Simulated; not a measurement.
# Charge state 0 of As_O in Al2O3 (R-3c)

Aim: the structure, spin and electronic states of As_O in Al2O3 (R-3c) with charge 0. The model is a cell of 80 host atoms with 1 O taken out and 1 As put in.

Calculated with an electronic-structure code; plane-wave PAW DFT, PBEsol; relaxation and single points of a defect supercell.

### Step 1. Set-up

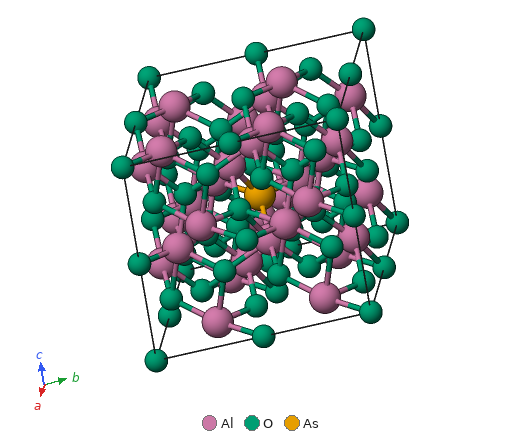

Start, viewed slightly off an axis; aluminium pink, oxygen teal, arsenic orange. Bonds to atoms that aren't drawn are left out. Some periodic images of atoms are drawn too.

The cell holds 80 atoms: 32 Al, 47 O and 1 As. Its edges and angles: a = 10.278 Å, b = 10.278 Å, c = 10.278 Å, α = 55.3°, β = 55.3°, γ = 55.3°. It derives from Al2O3 (space group R-3c). Nearest the centre at fractional (0.625, 0.278, 0.472): As49 at 0.00 Å, Al2 at 1.86 Å, Al41 at 1.86 Å, Al53 at 1.97 Å, Al54 at 1.97 Å, O16 at 2.53 Å, O80 at 2.53 Å, O58 at 2.62 Å.

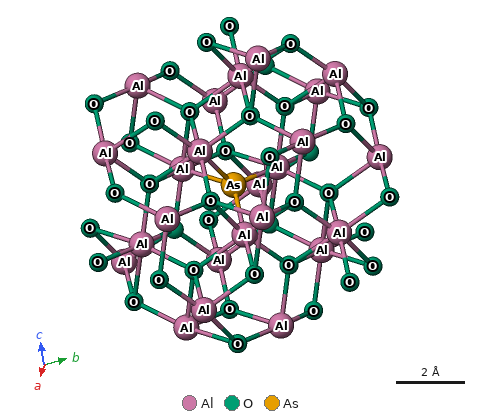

The atoms within 5 Å of the centre.

Screening for the image-charge correction: ε∞ = (3.29, 3.29, 3.26), ε0 = (9.66, 9.66, 11.75), from a response run on this crystal (DFPT, PBEsol) at that run's own cell.

The cell's shortest repeat is 9.5 Å.

Spin is on, and the cell's moment is fixed at 1 μB.

### Step 2. Geometry, PBEsol

Random displacements of about 0.05 Å break the site symmetry at the start, so that the relaxation can reach a distorted minimum if there is one. Forces are taken at one point at (¼, ¼, ¼). The electron count is odd, so at least one spin is unpaired; this run locks the moment at 1 μB.

Input file q0_M1.relax/input.yaml:

```yaml
crystal:
  lattice:
    - [4.77330533, 2.75586912, 8.67524507]
    - [-4.77330533, 2.75586912, 8.67524507]
    - [0.0, -5.51173823, 8.67524507]
  atoms:
    - { symbol: Al, position: [0.3239766, 0.3239766, 0.3239766] }
    - { symbol: Al, position: [0.4260234, 0.4260234, 0.4260234] }
    - { symbol: Al, position: [0.0739766, 0.0739766, 0.0739766] }
    - { symbol: Al, position: [0.1760234, 0.1760234, 0.1760234] }
    - { symbol: O, position: [0.22208415, 0.02791585, 0.375] }
    - { symbol: O, position: [0.47208415, 0.125, 0.27791585] }
    - { symbol: O, position: [0.02791585, 0.375, 0.22208415] }
    - { symbol: O, position: [0.375, 0.22208415, 0.02791585] }
    - { symbol: O, position: [0.125, 0.27791585, 0.47208415] }
    - { symbol: O, position: [0.27791585, 0.47208415, 0.125] }
    - { symbol: Al, position: [0.3239766, 0.3239766, 0.8239766] }
    - { symbol: Al, position: [0.4260234, 0.4260234, 0.9260234] }
    - { symbol: Al, position: [0.0739766, 0.0739766, 0.5739766] }
    - { symbol: Al, position: [0.1760234, 0.1760234, 0.6760234] }
    - { symbol: O, position: [0.22208415, 0.02791585, 0.875] }
    - { symbol: O, position: [0.47208415, 0.125, 0.77791585] }
    - { symbol: O, position: [0.02791585, 0.375, 0.72208415] }
    - { symbol: O, position: [0.375, 0.22208415, 0.52791585] }
    - { symbol: O, position: [0.125, 0.27791585, 0.97208415] }
    - { symbol: O, position: [0.27791585, 0.47208415, 0.625] }
    - { symbol: Al, position: [0.3239766, 0.8239766, 0.3239766] }
    - { symbol: Al, position: [0.4260234, 0.9260234, 0.4260234] }
    - { symbol: Al, position: [0.0739766, 0.5739766, 0.0739766] }
    - { symbol: Al, position: [0.1760234, 0.6760234, 0.1760234] }
    - { symbol: O, position: [0.22208415, 0.52791585, 0.375] }
    - { symbol: O, position: [0.47208415, 0.625, 0.27791585] }
    - { symbol: O, position: [0.02791585, 0.875, 0.22208415] }
    - { symbol: O, position: [0.375, 0.72208415, 0.02791585] }
    - { symbol: O, position: [0.125, 0.77791585, 0.47208415] }
    - { symbol: O, position: [0.27791585, 0.97208415, 0.125] }
    - { symbol: Al, position: [0.3239766, 0.8239766, 0.8239766] }
    - { symbol: Al, position: [0.4260234, 0.9260234, 0.9260234] }
    - { symbol: Al, position: [0.0739766, 0.5739766, 0.5739766] }
    - { symbol: Al, position: [0.1760234, 0.6760234, 0.6760234] }
    - { symbol: O, position: [0.22208415, 0.52791585, 0.875] }
    - { symbol: O, position: [0.47208415, 0.625, 0.77791585] }
    - { symbol: O, position: [0.02791585, 0.875, 0.72208415] }
    - { symbol: O, position: [0.375, 0.72208415, 0.52791585] }
    - { symbol: O, position: [0.125, 0.77791585, 0.97208415] }
    - { symbol: O, position: [0.27791585, 0.97208415, 0.625] }
    - { symbol: Al, position: [0.8239766, 0.3239766, 0.3239766] }
    - { symbol: Al, position: [0.9260234, 0.4260234, 0.4260234] }
    - { symbol: Al, position: [0.5739766, 0.0739766, 0.0739766] }
    - { symbol: Al, position: [0.6760234, 0.1760234, 0.1760234] }
    - { symbol: O, position: [0.72208415, 0.02791585, 0.375] }
    - { symbol: O, position: [0.97208415, 0.125, 0.27791585] }
    - { symbol: O, position: [0.52791585, 0.375, 0.22208415] }
    - { symbol: O, position: [0.875, 0.22208415, 0.02791585] }
    - { symbol: As, position: [0.625, 0.27791585, 0.47208415] }
    - { symbol: O, position: [0.77791585, 0.47208415, 0.125] }
    - { symbol: Al, position: [0.8239766, 0.3239766, 0.8239766] }
    - { symbol: Al, position: [0.9260234, 0.4260234, 0.9260234] }
    - { symbol: Al, position: [0.5739766, 0.0739766, 0.5739766] }
    - { symbol: Al, position: [0.6760234, 0.1760234, 0.6760234] }
    - { symbol: O, position: [0.72208415, 0.02791585, 0.875] }
    - { symbol: O, position: [0.97208415, 0.125, 0.77791585] }
    - { symbol: O, position: [0.52791585, 0.375, 0.72208415] }
    - { symbol: O, position: [0.875, 0.22208415, 0.52791585] }
    - { symbol: O, position: [0.625, 0.27791585, 0.97208415] }
    - { symbol: O, position: [0.77791585, 0.47208415, 0.625] }
    - { symbol: Al, position: [0.8239766, 0.8239766, 0.3239766] }
    - { symbol: Al, position: [0.9260234, 0.9260234, 0.4260234] }
    - { symbol: Al, position: [0.5739766, 0.5739766, 0.0739766] }
    - { symbol: Al, position: [0.6760234, 0.6760234, 0.1760234] }
    - { symbol: O, position: [0.72208415, 0.52791585, 0.375] }
    - { symbol: O, position: [0.97208415, 0.625, 0.27791585] }
    - { symbol: O, position: [0.52791585, 0.875, 0.22208415] }
    - { symbol: O, position: [0.875, 0.72208415, 0.02791585] }
    - { symbol: O, position: [0.625, 0.77791585, 0.47208415] }
    - { symbol: O, position: [0.77791585, 0.97208415, 0.125] }
    - { symbol: Al, position: [0.8239766, 0.8239766, 0.8239766] }
    - { symbol: Al, position: [0.9260234, 0.9260234, 0.9260234] }
    - { symbol: Al, position: [0.5739766, 0.5739766, 0.5739766] }
    - { symbol: Al, position: [0.6760234, 0.6760234, 0.6760234] }
    - { symbol: O, position: [0.72208415, 0.52791585, 0.875] }
    - { symbol: O, position: [0.97208415, 0.625, 0.77791585] }
    - { symbol: O, position: [0.52791585, 0.875, 0.72208415] }
    - { symbol: O, position: [0.875, 0.72208415, 0.52791585] }
    - { symbol: O, position: [0.625, 0.77791585, 0.97208415] }
    - { symbol: O, position: [0.77791585, 0.97208415, 0.625] }
  host:
    repeats: [2, 2, 2]
    atoms:
      - { symbol: Al, position: [0.6479532, 0.6479532, 0.6479532] }
      - { symbol: Al, position: [0.8520468, 0.8520468, 0.8520468] }
      # ... 8 more atoms of the perfect host
basis:
  ecutwfc: 420
  xc_grid: 2
hamiltonian:
  xc: pbesol
  pseudopotentials: { kind: paw, paw: { folder: soft_1 }, xc_functional: pbe }
kpoints:
  mp_grid: { grid: [1, 1, 1], shift: [0.25, 0.25, 0.25] }
magnetization:
  spin_polarized: true
  initial_magnetization: 1
  spin_locking: { lock_magnetization: hard }
scf:
  occupations: { method: fixed }
  max_iter: 60
output:
  forces: true
  charged_corrections:
    epsilon: [3.29, 3.29, 3.26]
    static_epsilon: [9.66, 9.66, 11.75]
    defect_position: [0.625, 0.277916, 0.472084]
relax:
  f_tol: 0.02
  max_steps: 80
  random_displacement: { amplitude: 0.05, seed: 9609 }
checkpoint:
  write: "../q0_M1.relax.run"
  compress: false
  write_wavefunctions: true
  write_every: 100000
```

Run with:

```console
$ dft run input.yaml --threads 4 --pin off --max-ram 7536MiB --backend cpu --events-out ev --progress --plain --runs-dir out
```

Numbers of over 12 decimals in the logs are rounded to 6 here.

What it wrote:

```text
[... repeated set-up lines and file paths are left out, and long positions are rounded to six places ...]
Engine: dft, aarch64-unknown-linux-gnu
Pseudopotentials: kind: paw
Pseudopotential: Al, paw, valence charge 3, recommended cutoff 420 eV (normal), soft_1/Al.paw
Pseudopotential: O, paw, valence charge 6, recommended cutoff 420 eV (normal), soft_1/O.paw
Pseudopotential: As, paw, valence charge 15, recommended cutoff 420 eV (normal), soft_1/As.paw
Functional definition: PBEsol
  exchange = pbesol_x
  correlation = pbesol_c
Crystal: 80 atoms, lattice volume = 684.717 Å³
Basis set: ecut = 420 eV, 13355 PW (Γ), exchange–correlation on 144×144×144 points (8 copies of the dense FFT grid, shifted against one another)
Bands: 277, of which v1, the nominal top of the filled ones, is band 197 counted from 1 (196 counted from 0)
Symmetry: 1 space group operations
k-points: 1
Non-local potential: Al, projectors of the file, l = 0: 2, l = 1: 2, l = 2: 1
Non-local potential: O, projectors of the file, l = 0: 2, l = 1: 2, l = 2: 1
Non-local potential: As, projectors of the file, l = 0: 2, l = 1: 2, l = 2: 3, l = 3: 1
PAW form: soft (Blöchl's): semilocal exchange-correlation on the pseudo side does not see the compensation charge
PAW frozen core: Al, regenerated for the run's functional, and the local potential with it (the file was generated under x = pbe(κ = 0.804, μ = 0.219515), c = pbe(β = 0.066725))
PAW frozen core: O, regenerated for the run's functional, and the local potential with it (the file was generated under x = pbe(κ = 0.804, μ = 0.219515), c = pbe(β = 0.066725))
PAW frozen core: As, regenerated for the run's functional, and the local potential with it (the file was generated under x = pbe(κ = 0.804, μ = 0.219515), c = pbe(β = 0.066725))
PAW one-centre angular grid: Al, 110 points (default); XC on 64 Gauss nodes
PAW one-centre angular grid: O, 110 points (default); XC on 64 Gauss nodes
PAW one-centre angular grid: As, 590 points (default); XC on 64 Gauss nodes
Initial density: superposition of atomic densities (chi_scale 0.1, normalization cell, long waves kept (reshape's long-wave potential 0.71 eV rms))
Starting moments: Σ|m| = 1 μB on 80 of 80 sites
Initial wavefunctions: pseudopotential atomic-orbital guess
Functional: x = pbesol(κ = 0.804, μ = 0.123457), c = pbesol(β = 0.046)
SCF iter   1: F=—  HF=-48099.937046 eV  |F-HF|=—  |Δ(HF+E_count)|=         —  Δρ=5.71e-2 (↑5.71e-2 ↓5.66e-2)  dr2=1.14e2  dr2_m=1.52e-1  M=1.000 μB ∫|m|=1.011 μB  β_m=0.30  ethr=3.10e-3  ⟨swp⟩=5.0  Hψ=1714  notcnv=0  defer=148
preconditioner: auto → Resta (q_TF=auto, 2.487 Å⁻¹)  ε∞=3.4  [insulator: Δε(μ)=0.042 eV  Ē_g=17.972 eV  n_scr=174 (ndim 8)  ℏωp=27.8 eV  f_vac=0.000  ε∞_Penn≈3.4]
spin=Collinear: Resta preconditioning applied to the charge; magnetization (m = ρ↑ − ρ↓) channel mixes plain (no charge-response kernel on spin).
SCF iter   2: F=—  HF=-48076.270476 eV  |F-HF|=—  |Δ(HF+E_count)|=    2.37e1  Δρ=3.07e-2 (↑3.07e-2 ↓3.05e-2)  dr2=4.02e1  dr2_m=6.30e-2  M=1.000 μB ∫|m|=1.061 μB  β_m=0.47  ethr=3.10e-3  ⟨swp⟩=3.0  Hψ=985  notcnv=0  defer=155
SCF iter   3: F=—  HF=-48065.635284 eV  |F-HF|=—  |Δ(HF+E_count)|=    1.06e1  Δρ=1.53e-2 (↑1.26e-2 ↓1.53e-2)  dr2=3.27e0  dr2_m=1.52e-1  M=1.000 μB ∫|m|=1.140 μB  β_m=0.50  ethr=3.10e-3  ⟨swp⟩=3.0  Hψ=881  notcnv=0  defer=157
SCF iter   4: F=—  HF=-48065.023364 eV  |F-HF|=—  |Δ(HF+E_count)|=   6.12e-1  Δρ=6.97e-3 (↑6.26e-3 ↓6.97e-3)  dr2=6.11e-1  dr2_m=5.07e-2  M=1.000 μB ∫|m|=1.115 μB  β_m=0.62  ethr=8.31e-4  ⟨swp⟩=2.0  Hψ=970  notcnv=0  defer=157
SCF iter   5: F=—  HF=-48064.996189 eV  |F-HF|=—  |Δ(HF+E_count)|=   2.72e-2  Δρ=1.99e-3 (↑1.59e-3 ↓1.99e-3)  dr2=5.59e-2  dr2_m=3.35e-3  M=1.000 μB ∫|m|=1.084 μB  β_m=0.67  ethr=1.56e-4  ⟨swp⟩=2.0  Hψ=885  notcnv=0  defer=157
SCF iter   6: F=—  HF=-48065.000945 eV  |F-HF|=—  |Δ(HF+E_count)|=   4.76e-3  Δρ=4.44e-4 (↑4.44e-4 ↓3.92e-4)  dr2=3.42e-3  dr2_m=1.08e-4  M=1.000 μB ∫|m|=1.071 μB  β_m=0.72  ethr=1.42e-5  ⟨swp⟩=3.0  Hψ=801  notcnv=0  defer=157
SCF iter   7: F=—  HF=-48065.002000 eV  |F-HF|=—  |Δ(HF+E_count)|=   1.05e-3  Δρ=2.10e-4 (↑1.95e-4 ↓2.10e-4)  dr2=8.44e-4  dr2_m=1.60e-5  M=1.000 μB ∫|m|=1.068 μB  β_m=0.70  ethr=8.71e-7  ⟨swp⟩=2.0  Hψ=862  notcnv=0  defer=157
SCF iter   8: F=—  HF=-48065.002040 eV  |F-HF|=—  |Δ(HF+E_count)|=   4.06e-5  Δρ=4.41e-5 (↑4.05e-5 ↓4.41e-5)  dr2=4.39e-5  dr2_m=8.80e-7  M=1.000 μB ∫|m|=1.067 μB  β_m=0.85  ethr=2.15e-7  ⟨swp⟩=2.0  Hψ=796  notcnv=0  defer=157
SCF iter   9: F=—  HF=-48065.002060 eV  |F-HF|=—  |Δ(HF+E_count)|=   1.95e-5  Δρ=3.23e-5 (↑2.89e-5 ↓3.23e-5)  dr2=1.88e-5  dr2_m=1.83e-7  M=1.000 μB ∫|m|=1.067 μB  β_m=0.73  ethr=2.54e-9  ⟨swp⟩=4.0  Hψ=1523  notcnv=0
SCF iter  10: F=-48065.002056 eV  HF=-48065.002056 eV  |F-HF|=3.18e-7  |Δ(HF+E_count)|=   3.20e-6  Δρ=6.79e-6 (↑6.08e-6 ↓6.79e-6)  dr2=8.50e-7  dr2_m=9.29e-9  M=1.000 μB ∫|m|=1.067 μB  ethr=2.54e-9  ⟨swp⟩=3.0  Hψ=1292  notcnv=0
SCF 1 converged in 10 iterations: F = -48065.002056 eV  dr2 = 8.50e-7
  greatest PAW one-centre occupation: 1.000 electrons in one spin orbital (limit 2), on the As atom at site 48 (counted from 0), in its partial waves of l = 2
relax step   1: F+E_penalty+E_count = -48065.00205615 eV  Δ(F+E_penalty+E_count) = +0.000e0 eV  max|allowed force component| = 1.225e1 eV/Å  Δτ_max = 0.0000 Å  (10 SCF iters, dr2 threshold 1.00e-5 eV, accepted)
[... the SCF cycles and remarks between the steps are left out from here to the last step ...]
relax step   2: F+E_penalty+E_count = -48070.97380619 eV  Δ(F+E_penalty+E_count) = -5.972e0 eV  max|allowed force component| = 4.179e0 eV/Å  Δτ_max = 0.1948 Å  (6 SCF iters, dr2 threshold 1.00e-4 eV, accepted)
relax step   3: F+E_penalty+E_count = -48073.37031421 eV  Δ(F+E_penalty+E_count) = -2.397e0 eV  max|allowed force component| = 4.910e-1 eV/Å  Δτ_max = 0.2000 Å  (6 SCF iters, dr2 threshold 1.00e-4 eV, accepted)
relax step   4: F+E_penalty+E_count = -48073.47706665 eV  Δ(F+E_penalty+E_count) = -1.068e-1 eV  max|allowed force component| = 2.569e-1 eV/Å  Δτ_max = 0.0458 Å  (5 SCF iters, dr2 threshold 1.51e-5 eV, accepted)
relax step   5: F+E_penalty+E_count = -48073.48192606 eV  Δ(F+E_penalty+E_count) = -4.859e-3 eV  max|allowed force component| = 5.953e-2 eV/Å  Δτ_max = 0.0079 Å  (5 SCF iters, dr2 threshold 4.13e-6 eV, accepted)
SCF iter   1: F=—  HF=-48073.481994 eV  |F-HF|=—  |Δ(HF+E_count)|=         —  Δρ=1.62e-4 (↑1.40e-4 ↓1.62e-4)  dr2=5.80e-4  dr2_m=1.31e-5  M=1.000 μB ∫|m|=1.075 μB  β_m=0.30  ethr=1.29e-6  ⟨swp⟩=4.0  Hψ=1129  notcnv=0  defer=157
SCF iter   2: F=—  HF=-48073.481898 eV  |F-HF|=—  |Δ(HF+E_count)|=   9.58e-5  Δρ=1.05e-4 (↑8.98e-5 ↓1.05e-4)  dr2=2.36e-4  dr2_m=6.24e-6  M=1.000 μB ∫|m|=1.075 μB  β_m=0.55  ethr=1.48e-7  ⟨swp⟩=2.0  Hψ=962  notcnv=0  defer=156
SCF iter   3: F=—  HF=-48073.481829 eV  |F-HF|=—  |Δ(HF+E_count)|=   6.92e-5  Δρ=1.96e-5 (↑1.66e-5 ↓1.96e-5)  dr2=5.86e-6  dr2_m=2.50e-7  M=1.000 μB ∫|m|=1.075 μB  β_m=0.61  ethr=6.01e-8  ⟨swp⟩=2.0  Hψ=802  notcnv=0  defer=149
SCF iter   4: F=—  HF=-48073.482291 eV  |F-HF|=—  |Δ(HF+E_count)|=   4.62e-4  Δρ=9.43e-6 (↑9.43e-6 ↓8.96e-6)  dr2=1.34e-6  dr2_m=3.94e-8  M=1.000 μB ∫|m|=1.075 μB  β_m=0.76  ethr=1.49e-9  ⟨swp⟩=2.0  Hψ=801  notcnv=0  defer=149
iter 5 did not close the SCF: its close was put off for a magnetic moment that had not settled (scf_convergence_deferred on its scf_iter line)
SCF iter   5: F=-48073.482291 eV  HF=-48073.482291 eV  |F-HF|=1.85e-8  |Δ(HF+E_count)|=   6.83e-8  Δρ=1.58e-6 (↑1.39e-6 ↓1.58e-6)  dr2=4.50e-8  dr2_m=7.23e-10  M=1.000 μB ∫|m|=1.075 μB  β_m=0.75  ethr=2.54e-11  ⟨swp⟩=2.0  Hψ=1653  notcnv=0
SCF iter   6: F=-48073.482291 eV  HF=-48073.482291 eV  |F-HF|=3.76e-9  |Δ(HF+E_count)|=   6.63e-9  Δρ=7.98e-7 (↑7.98e-7 ↓7.68e-7)  dr2=1.10e-8  dr2_m=1.55e-10  M=1.000 μB ∫|m|=1.075 μB  ethr=1.14e-11  ⟨swp⟩=2.0  Hψ=1375  notcnv=0
SCF 6 converged in 6 iterations: F = -48073.482291 eV  dr2 = 1.10e-8
relax step   6: F+E_penalty+E_count = -48073.48229101 eV  Δ(F+E_penalty+E_count) = -3.650e-4 eV  max|allowed force component| = 5.064e-3 eV/Å  Δτ_max = 0.0049 Å  (6 SCF iters, accepted)
NSCF: frozen V_eff on 1 k-points
the band table was solved once a step of the walk had ended and its energy, with any forces and stress, was formed, with the checks that follow a solve (2789 applications of the Hamiltonian). They found nothing against the state; [...]
SCF converged after 6 iterations
Stability checked in part: among states of this total moment the steps that led to this state did not find it unstable. No probe was made; neither looks for a lower state of another moment (fixed_total_moment; see scf.lower_state_search)
Magnetization: 1.0000 μB (197.0000 up, 196.0000 down)
Absolute magnetization: 1.0765 μB (∫|ρ↑−ρ↓|, with the PAW one-centre terms)
Spin contamination: 0.0018 ħ² per cell (⟨S²⟩ above its minimum at these occupations)
Per-site moments (μB) at R_I (Å): [(6.123679781477031e-5, 0.755963), (-0.000838742, 0.729338), (-1.2098446151508578e-5, 0.764835), [... 77 left out ...]
Free energy (F): -48073.482291 eV
Harris-Foulkes:  -48073.482291 eV  (|F-HF|=3.76e-9)
Internal energy: -48073.482291 eV  (E = F + TS)
E sigma→0 (E₀):  -48073.482291 eV
Fermi energy:    10.370587 (↑ 10.370587, ↓ 10.170805) eV
--- Per-component energies (eV) ---
  E_band       = 335.059293
  E_kinetic    = 9052.146745
  E_local      = -17296.337199  (includes V_loc(G=0)·N_el)
  E_nonlocal   = 2389.985052
  E_hartree    = 6948.692749
  E_xc         = -4689.780114
  E_vxc        = -5410.567882  (∫ρ·V_xc dr)
  E_paw        = -23995.906097  (= ΣΔE_a)
  E_vpaw       = -2297.590621  (= ΣTr[D̂ρ^β])
  E_aug_tail   = 0.037268  (compensation charges beyond the density's cutoff)
  E_ewald      = -20485.558108
  E_core_change = 3.237412  (= ΣΔE_core)
  E_smearing   = -0.000000  (= −TS)
  E_closure    = -0.000000  (closes the sum)
  Σ components = -48073.482291   (vs F -48073.482291, Δ=0.00e0)
--- Forces (eV/Å), atoms counted from 1 ---
  atom   1  Al    -0.00007368    -0.00037862    -0.00050979
  atom   2  Al    -0.00343359    -0.00014133     0.00243317
  [... 13 atoms left out ...]
  atom  16  O     -0.00489364    -0.00094414    -0.00190587
  [... 1 atom left out ...]
  atom  18  O      0.00015971    -0.00009944     0.00034432
  [... 22 atoms left out ...]
  atom  41  Al     0.00226759     0.00506447    -0.00279128
  [... 3 atoms left out ...]
  atom  45  O      0.00026487     0.00115706     0.00071733
  [... 3 atoms left out ...]
  atom  49  As    -0.00418713     0.00451588     0.00054852
  [... 3 atoms left out ...]
  atom  53  Al     0.00241434    -0.00343551    -0.00245882
  atom  54  Al     0.00231312    -0.00366970     0.00259196
  [... 3 atoms left out ...]
  atom  58  O      0.00036799     0.00067255     0.00026687
  [... 21 atoms left out ...]
  atom  80  O      0.00351757     0.00336705     0.00105683
  max |Σ_I F_I| component: 6.79e-5 eV/Å
--- Band table (eV) ---
  k-point 0 ↑: bands = ["-23.3757", "-23.3090", "-23.3084", "-23.1273", [... 269 left out ...] "20.7140", "20.7719", "20.8387", "20.8930"]
  k-point 0 ↓: bands = ["-23.2435", "-23.2039", "-23.2034", "-23.1053", [... 269 left out ...] "20.7255", "20.7957", "20.8470", "20.9039"]
--- Relaxed structure (6 steps of the walk, 6 accepted, 0 SCFs on fresh bases) ---
  F+E_penalty+E_count = -48073.48229101 eV   max|allowed force component| = 5.064e-3 eV/Å
  atoms:
    - { symbol: Al, position: [0.321928, 0.318789, 0.324229] }
    - { symbol: Al, position: [0.385480, 0.459935, 0.417182] }
    [... 13 atoms left out ...]
    - { symbol: O, position: [0.466343, 0.115223, 0.789852] }
    [... 1 atom left out ...]
    - { symbol: O, position: [0.363133, 0.219504, 0.529922] }
    [... 22 atoms left out ...]
    - { symbol: Al, position: [0.863965, 0.332377, 0.289705] }
    [... 3 atoms left out ...]
    - { symbol: O, position: [0.717845, 0.026915, 0.380099] }
    [... 3 atoms left out ...]
    - { symbol: As, position: [0.624733, 0.298415, 0.451098] }
    [... 3 atoms left out ...]
    - { symbol: Al, position: [0.556558, 0.064580, 0.590007] }
    - { symbol: Al, position: [0.692891, 0.159555, 0.684968] }
    [... 3 atoms left out ...]
    - { symbol: O, position: [0.886321, 0.219651, 0.530041] }
    [... 21 atoms left out ...]
    - { symbol: O, position: [0.783138, 0.959709, 0.634338] }
```

Run time: 3 min. Hardware: 4 threads of Arm Neoverse N1, shared host; peak memory 2.3 GiB; 12 min of CPU time.

(Continued in part 2 of 2.)

[Logs are printed without paths, hosts, clocks, repeated set-up lines and the standing remarks that a program may print on its own settings, such as how far it seeks lower states.]

[Hosts, paths, dates, database ids (printed as entryN), source tags and the programs' standing remarks are cut or masked in the printed files.]

[A defect's name tells the site on which it was built; relaxed atoms can leave that site.]

[For some hosts the program warned that the k-mesh of the response run may be too coarse for force constants and the static dielectric constant; such warnings are not shown here.]
